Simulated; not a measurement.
# AlGaAs2: alloying with B

Aim: let B take some of the Ga sites of AlGaAs2 in small ordered cells, and find the energy of mixing, the volume and the gap against composition.

Computed with an electronic-structure code (DFT PBE, scalar-relativistic, plane waves, PAW, unless a step's input says otherwise).

1 further run of the same task is left out (set aside as unsound or not needed).

## (1) The structure to begin with

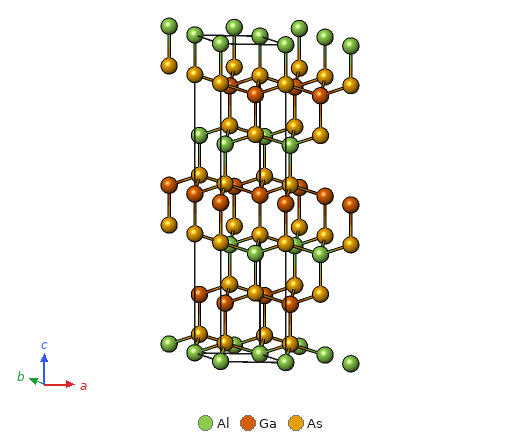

The starting structure, seen slightly off an axis (aluminium green, gallium orange, arsenic amber). 2×2×1 cells are drawn. Atoms on the faces are drawn again on the opposite ones. The cell drawn here is the conventional one.

As a file:

```
Al Ga As
1.0
     2.02859    1.17121    6.62391
    -2.02859    1.17121    6.62391
     0.00000   -2.34241    6.62391
Al Ga As
1 1 2
Cartesian
  0.0000 0.0000 19.8665
  0.0000 0.0000 9.9392
  0.0000 0.0000 2.4768
  0.0000 0.0000 12.4290
```

It goes back to an entry of the Materials Project, which need not be the stable form.

It is the result of an earlier relaxation at this level (volume 23.61 Å³/atom; gap on the mesh: 0.68 eV).

## (2) A first look at the start (AlBAs2, the other end member)

Input file input.yaml:

```yaml
crystal:
  lattice:
    - [1.9217346562, 1.1095140211, 6.2749931857]
    - [-1.9217346562, 1.1095140211, 6.2749931857]
    - [0.0, -2.2190280422, 6.2749931857]
  atoms:
    - { symbol: Al, position: [0.9997345872, 0.9997345872, 0.9997345872] }
    - { symbol: B, position: [0.5001661656, 0.5001661656, 0.5001661656] }
    - { symbol: As, position: [0.1246386291, 0.1246386291, 0.1246386291] }
    - { symbol: As, position: [0.6254616181, 0.6254616181, 0.6254616181] }
basis:
  ecutwfc: 420
kpoints:
  mp_grid: { grid: [6, 6, 6] }
hamiltonian:
  xc: pbe
scf:
  occupations: { method: gaussian, width: 0.1 }
output:
  forces: true
  stress: true
  eigenvalues: true
```

Run with:

```sh
$ dft run input.yaml --threads 2 --pin off --max-ram 5120MiB --backend cpu --events-out ev --progress --plain --runs-dir out
```

Output, cut to the lines that bear on the results:

```text
[...]
SCF converged after 7 iterations
Free energy (F): -10405.105417 eV
[...]
E sigma→0 (E₀):  -10405.105417 eV
Fermi energy:    7.291046 eV
[...]
--- Forces (eV/Å), atoms counted from 1 ---
  atom   1  Al     0.00000000    -0.00000000    -0.40904229
  atom   2  B      0.00000000    -0.00000000     0.09404468
  atom   3  As     0.00000000     0.00000000     2.73789450
  atom   4  As     0.00000000    -0.00000000    -2.42286857
[...]
--- Stress (GPa, compression-positive) ---
       -2.918830       0.000000       0.000000
        0.000000      -2.918830      -0.000000
        0.000000      -0.000000      -2.890204
  P = ⅓ Tr σ = -2.9093 GPa (-29.093 kbar)
--- Band table (eV; the first three rows and the last of 32) ---
  k-point 0: bands = ["-28.3554", "-28.3554", "-28.3245", "-28.3235", "-28.3235", "-27.8551", "-27.8403", "-27.8403", "-27.8048", "-27.8048", "-5.6884", "-3.9902", "0.5189", "5.7799", "5.7799", "6.7613", "6.8886", "6.8886", "7.6850", "9.8805", "10.0767", "10.0810"]
[...]
```

Run time: 4.5 s. Hardware: 2 threads of Intel Xeon Platinum 8259CL at 2.50GHz (Skylake/Cascade Lake), shared host; peak memory 0.4 GiB.

From the probe: pressure -2.9 GPa, largest force 2.74 eV/Å, gap on this mesh 0.80 eV. Stress or forces are large, so a loose relaxation on a coarse mesh comes first.

## (3) Rough relaxation on the coarse mesh (AlBAs2, the other end member)

Changes to input.yaml since step 2:

```diff
@@ -22 +22,6 @@
   eigenvalues: true
+relax:
+  adjacent_minimum: "off"
+  f_tol: 0.05
+  max_steps: 60
+  cell: { stress_tol: 0.5 }
```

Run with:

```sh
$ dft run input.yaml --threads 2 --pin off --max-ram 5120MiB --backend cpu --events-out ev --progress --plain --runs-dir out
```

Output:

```text
Warning: RAYON_NUM_THREADS=2 ignored (pool sized by the plan → 2); use --threads N
basis.fft_grid_basis auto: the FFT boxes are laid along the combinations [[1, 0, -1], [0, 1, -1], [0, 0, 1]] of the cell's own vectors, 3.843, 3.843 and 6.656 Å long. The dense box has 27×27×45 points. Along the cell's own vectors, as sized, it would have 45×45×45, 2.78 times as many. Of the 6 symmetry operations that the crystal satisfies within crystal.symmetry.tolerance (time reversal apart; of a slab, those that keep its plane) the dense box along the cell's own vectors carries 6, and the one as laid loses 4 of those. basis.fft_grid_basis: typed keeps the cell's own vectors: state it where this run's energies or levels are differenced outside the engine with another run's, or held beside a run that keeps those vectors.
Engine: dft, x86_64-unknown-linux-gnu
Pseudopotentials: kind: paw
Pseudopotential: Al, paw, valence charge 3, recommended cutoff 420 eV (normal), Al.paw
Pseudopotential: B, paw, valence charge 3, recommended cutoff 420 eV (normal), B.paw
Pseudopotential: As, paw, valence charge 15, recommended cutoff 420 eV (normal), As.paw
Functional definition: PBE
  parameter kappa = 0.804
  parameter beta = 0.06672455060314922
  exchange = pbe_x(kappa = kappa, mu = beta*pi^2/3)
  correlation = pbe_c(beta = beta)
Crystal: 4 atoms, lattice volume = 80.277 Å³
Basis set: ecut = 420 eV, 1527 PW (Γ), FFT grids on a1−a3, a2−a3, a3, exchange–correlation on 54×54×90 points (8 copies of the dense FFT grid, shifted against one another)
Bands: 22, of which v1, the nominal top of the filled ones, is band 18 counted from 1 (17 counted from 0)
Symmetry: 6 space group operations
Space group: R3m (ITA 160), of the structure as read, at distance tolerance 4.3e-5 Å
k-points: 32 of 216 (time reversal used)
Non-local potential: Al, projectors of the file, l = 0: 2, l = 1: 2, l = 2: 1
Non-local potential: B, projectors of the file, l = 0: 2, l = 1: 2, l = 2: 1
Non-local potential: As, projectors of the file, l = 0: 2, l = 1: 2, l = 2: 3, l = 3: 1
PAW form: soft (Blöchl's): semilocal exchange-correlation on the pseudo side does not see the compensation charge
PAW one-centre angular grid: Al, 110 points (default); XC on 64 Gauss nodes
PAW one-centre angular grid: B, 110 points (default); XC on 64 Gauss nodes
PAW one-centre angular grid: As, 590 points (default); XC on 64 Gauss nodes
Initial density: superposition of atomic densities (neutral atoms: chi_scale 0, normalization atom), corrected by the library's trained network
Initial wavefunctions: pseudopotential atomic-orbital guess
Functional: x = pbe(κ = 0.804, μ = 0.2195149727645171), c = pbe(β = 0.06672455060314922)
SCF iter   1: F=—  HF=-10405.106967 eV  |F-HF|=—  |Δ(HF+E_count)|=         —  Δρ=1.58e-3  dr2=5.73e-3  ethr=1.77e-3  ⟨swp⟩=5.7  Hψ=3290  notcnv=0
preconditioner: auto → Resta (q_TF=auto, 2.387 Å⁻¹)  ε∞=4.8  [insulator: Δε(μ)=0.756 eV  Ē_g=8.502 eV  σ=0.100 eV  W_gap=1.00  n_scr=22 (ndim 8)  ℏωp=16.6 eV  f_vac=0.013  D(μ)=0.00/eV (n_scr^D=0)  ε∞_Penn≈4.8]
SCF iter   2: F=—  HF=-10405.105629 eV  |F-HF|=—  |Δ(HF+E_count)|=   1.34e-3  Δρ=8.30e-4  dr2=1.50e-3  ethr=1.59e-5  ⟨swp⟩=1.3  Hψ=1008  notcnv=0
SCF iter   3: F=—  HF=-10405.105464 eV  |F-HF|=—  |Δ(HF+E_count)|=   1.65e-4  Δρ=3.08e-4  dr2=2.12e-4  ethr=4.16e-6  ⟨swp⟩=2.8  Hψ=1221  notcnv=0
SCF iter   4: F=—  HF=-10405.105450 eV  |F-HF|=—  |Δ(HF+E_count)|=   1.42e-5  Δρ=1.28e-4  dr2=2.96e-5  ethr=5.88e-7  ⟨swp⟩=2.0  Hψ=1280  notcnv=0
SCF iter   5: F=—  HF=-10405.105412 eV  |F-HF|=—  |Δ(HF+E_count)|=   3.76e-5  Δρ=6.75e-5  dr2=4.91e-6  ethr=8.22e-8  ⟨swp⟩=2.0  Hψ=1280  notcnv=0
SCF iter   6: F=—  HF=-10405.105417 eV  |F-HF|=—  |Δ(HF+E_count)|=   4.70e-6  Δρ=1.45e-5  dr2=2.08e-7  ethr=1.36e-8  ⟨swp⟩=2.0  Hψ=1280  notcnv=0
SCF iter   7: F=-10405.105417 eV  HF=-10405.105417 eV  |F-HF|=7.83e-9  |Δ(HF+E_count)|=   3.56e-7  Δρ=4.53e-6  dr2=2.37e-8  ethr=2.78e-10  ⟨swp⟩=5.3  Hψ=3233  notcnv=0
SCF 1 converged in 7 iterations: F = -10405.105417 eV  dr2 = 2.37e-8
relax step   1: F+E_penalty+E_count = -10405.10541734 eV  Δ(F+E_penalty+E_count) = +0.000e0 eV  max|allowed force component| = 2.738e0 eV/Å  Δτ_max = 0.0000 Å  P = -2.909 GPa  Ω = 80.277 Å³  (7 SCF iters, dr2 threshold 1.00e-7 eV, accepted)
[... 14 lines left out ...]
relax step   2: F+E_penalty+E_count = -10405.63343742 eV  Δ(F+E_penalty+E_count) = -5.280e-1 eV  max|allowed force component| = 9.916e-1 eV/Å  Δτ_max = 0.1948 Å  P = -1.556 GPa  Ω = 76.214 Å³  energy of the carried Pulay correction = +1.224e-3 eV  (7 SCF iters, dr2 threshold 4.00e-7 eV, accepted)
[... 22 lines left out ...]
relax step   4: F+E_penalty+E_count = -10405.72069374 eV  Δ(F+E_penalty+E_count) = -1.047e-2 eV  max|allowed force component| = 3.416e-2 eV/Å  Δτ_max = 0.0234 Å  P = -0.291 GPa  Ω = 74.862 Å³  energy of the carried Pulay correction = +1.646e-3 eV  (6 SCF iters, dr2 threshold 4.00e-7 eV, accepted)
[... 20 lines left out ...]
relax step   6: F+E_penalty+E_count = -10405.71987278 eV  Δ(F+E_penalty+E_count) = -4.303e-4 eV  max|allowed force component| = 9.974e-3 eV/Å  Δτ_max = 0.0023 Å  P = -0.003 GPa  Ω = 74.630 Å³  energy of the carried Pulay correction = +7.456e-5 eV  (5 SCF iters, dr2 threshold 4.00e-7 eV, accepted)
[... 6 lines left out ...]
relax step   7: F+E_penalty+E_count = -10405.71980112 eV  Δ(F+E_penalty+E_count) = +7.166e-5 eV  max|allowed force component| = 9.959e-3 eV/Å  Δτ_max = 0.0000 Å  P = -0.004 GPa  Ω = 74.630 Å³  stress off target by 4.82e-2 GPa  SCF on the basis re-selected at this cell (its energy is not comparable with the rows above)  (3 SCF iters)
[... 1 line left out ...]
SCF converged after 3 iterations
Free energy (F): -10405.719801 eV
Harris-Foulkes:  -10405.719801 eV  (|F-HF|=1.95e-9)
Internal energy: -10405.719797 eV  (E = F + TS)
E sigma→0 (E₀):  -10405.719799 eV
Entropy (-TS):   -0.000004 eV (-0.001 meV/atom)
Fermi energy:    8.597142 eV
--- Per-component energies (eV) ---
  E_band       = -503.185696
  E_kinetic    = 274.097291
  E_local      = -4002.272192  (includes V_loc(G=0)·N_el)
  E_nonlocal   = -1317.575387
  E_hartree    = 2155.738082
  E_xc         = -228.847844
  E_vxc        = -223.840395  (∫ρ·V_xc dr)
  E_paw        = -4218.102537  (= ΣΔE_a)
  E_vpaw       = 454.930898  (= ΣTr[D̂ρ^β])
  E_aug_tail   = 0.000012  (compensation charges beyond the density's cutoff)
  E_ewald      = -3068.757222
  E_smearing   = -0.000004  (= −TS)
  E_closure    = -0.000000  (closes the sum)
  Σ components = -10405.719801   (vs F -10405.719801, Δ=0.00e0)
--- Forces (eV/Å), atoms counted from 1 ---
  atom   1  Al     0.00000000     0.00000000     0.00595582
  atom   2  B     -0.00000000     0.00000000    -0.00650423
  atom   3  As    -0.00000000     0.00000000    -0.00940431
  atom   4  As     0.00000000    -0.00000000     0.00996113
  max |Σ_I F_I| component: 8.42e-6 eV/Å
--- Stress (GPa, compression-positive) ---
       -0.030323       0.000000       0.000000
        0.000000      -0.030323       0.000000
        0.000000       0.000000       0.048158
  P = ⅓ Tr σ = -0.0042 GPa (-0.042 kbar)
--- Band table (eV; the first three rows and the last of 32) ---
  k-point 0: bands = ["-27.6166", "-27.6166", "-27.5984", "-27.5957", "-27.5957", "-26.7185", "-26.6989", "-26.6989", "-26.6665", "-26.6665", "-5.3519", "-3.2761", "0.8978", "6.4278", "6.4278", "7.6251", "8.3612", "8.3612", "8.8187", "10.6386", "11.2133", "11.2133"]
  k-point 1: bands = ["-27.6166", "-27.6157", "-27.5979", "-27.5960", "-27.5958", "-26.7180", "-26.6993", "-26.6990", "-26.6665", "-26.6656", "-5.0406", "-3.0673", "1.1555", "4.6138", "5.9705", "6.2898", "7.1832", "7.7348", "9.9887", "10.8328", "11.7265", "12.1737"]
  k-point 2: bands = ["-27.6166", "-27.6138", "-27.5969", "-27.5965", "-27.5959", "-26.7171", "-26.6999", "-26.6990", "-26.6665", "-26.6638", "-4.1772", "-2.6690", "1.3543", "3.1820", "3.8467", "5.2929", "5.8810", "6.9163", "9.8369", "10.9468", "12.0999", "12.9680"]
  k-point 31: bands = ["-27.6166", "-27.6166", "-27.5984", "-27.5957", "-27.5957", "-26.7185", "-26.6989", "-26.6989", "-26.6665", "-26.6665", "-4.9947", "-4.0580", "3.0145", "4.2309", "6.5086", "6.5086", "8.0598", "8.0598", "9.0905", "11.3818", "11.6848", "11.6848"]
--- Relaxed structure (5 steps of the walk, 5 accepted, 2 SCFs on fresh bases) ---
  F+E_penalty+E_count = -10405.71980112 eV   max|allowed force component| = 9.959e-3 eV/Å   (the final SCF, on the basis selected at the relaxed cell)
  cell:  # Å, volume = 74.6296 Å³
    - [1.8590602106432284, 1.0733289130545907, 6.233520367338394]
    - [-1.8590602106432284, 1.0733289130545907, 6.233520367338394]
    - [1.1704647451228533e-33, -2.1466578261091804, 6.233520367338394]
  atoms:
    - { symbol: Al, position: [1.0007687030869208, 1.0007687030869208, 1.0007687030869208] }
    - { symbol: B, position: [0.5020893264573159, 0.5020893264573159, 0.5020893264573159] }
    - { symbol: As, position: [0.13366220423804737, 0.13366220423804737, 0.13366220423804737] }
    - { symbol: As, position: [0.6134807662177162, 0.6134807662177162, 0.6134807662177162] }
```

It took 28 s on 2 threads of Intel Xeon Platinum 8259CL at 2.50GHz (Skylake/Cascade Lake), shared host; peak memory 0.48 GiB.

Step by step:

```csv
step,E - E(step 1) (eV/cell),largest force component (eV/Å),pressure (GPa),volume (Å³)
1,0.0000,2.7379,-2.91,80.28
2,-0.5280,0.9916,-1.56,76.21
3,-0.6048,0.3549,-0.35,74.57
4,-0.6153,0.0342,-0.29,74.86
5,-0.6140,0.0340,-0.31,74.86
6,-0.6145,0.0100,0.00,74.63
7,-0.6144,0.0100,0.00,74.63
```

Step 1 is the start. Steps 5, 7 each repeat the geometry before them on a plane-wave basis chosen anew, so the energy can jump there without any move.

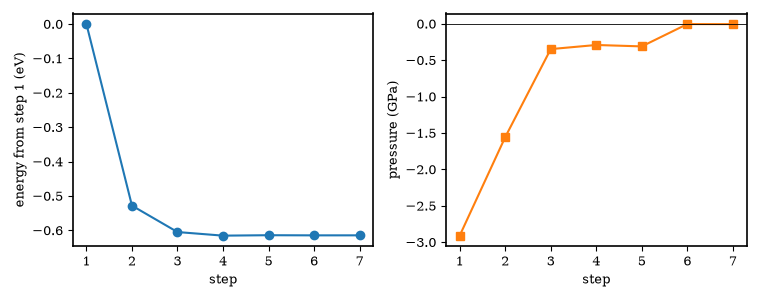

Energy and pressure along the relaxation.

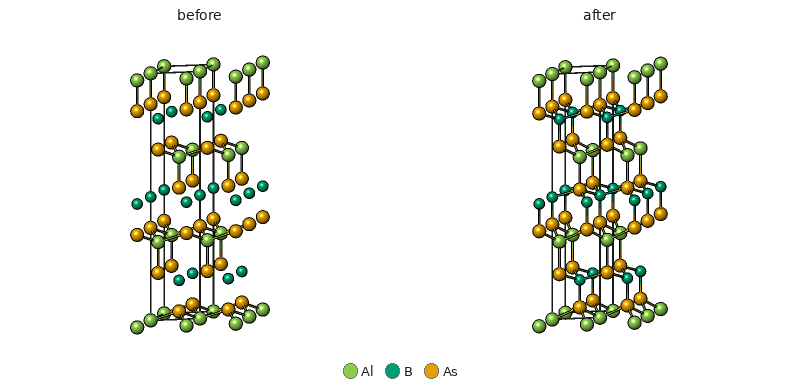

The structure before (left) and after (right) the relaxation, drawn at the same scale.

Lengths and angles in the start's conventional setting:

|  | before | after | change |
| --- | --- | --- | --- |
| a (Å) | 3.843 | 3.718 | -3.3 % |
| b (Å) | 3.843 | 3.718 | -3.3 % |
| c (Å) | 18.825 | 18.701 | -0.7 % |
| volume (Å³/atom) | 20.07 | 18.66 | -7.0 % |
| shortest distance (Å) | 2.349 | 2.083 | -11.3 % |
| space group (0.01 Å) | R3m | R3m | same |

Forces and stress were held to the start's 6 operations: a distortion of lower symmetry was not tested.

(Continued in part 2 of 4.)
